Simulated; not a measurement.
# Infrared and Raman spectrum of AgI from first principles

AgI (space group F4̄3m, No. 216), with a = 6.348 Å. Zone-centre modes computed with LDA by linear response (a plane-wave cutoff of 1061 eV and 6 × 6 × 6 k-points). Each line is drawn with a width of 4 cm⁻¹, chosen for the plot; the lines are those of transverse modes, and the longitudinal ones of polar modes lie higher.

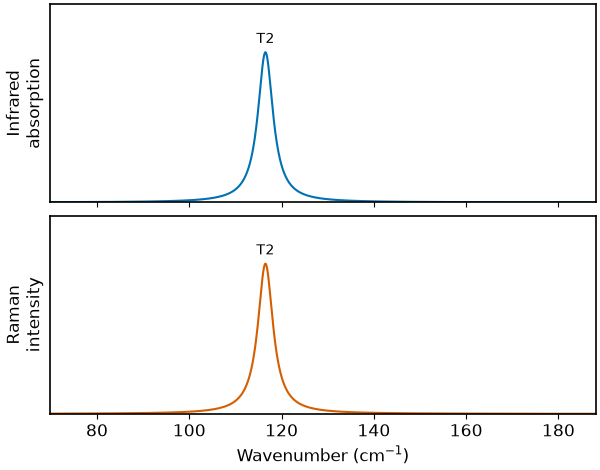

With two atoms in the primitive cell there are 3 optical modes. The two transverse ones lie at 116.5 cm⁻¹; the longitudinal one is lifted by its electric field. The crystal lacks a centre of inversion, which lets a mode appear in both spectra: 116 cm⁻¹. The vibrations raise the dielectric constant from 5.93 (electrons alone) to 7.29. By the Lyddane–Sachs–Teller relation the longitudinal partner of the single infrared mode then lies at 129 cm⁻¹.

Run time: 1.9 min on 4 threads of Arm Neoverse V2, shared host (DFPT phonons and Raman tensors, LDA, AgI, 2 atoms, k-mesh 6×6×6, cutoff 1061.2 eV).
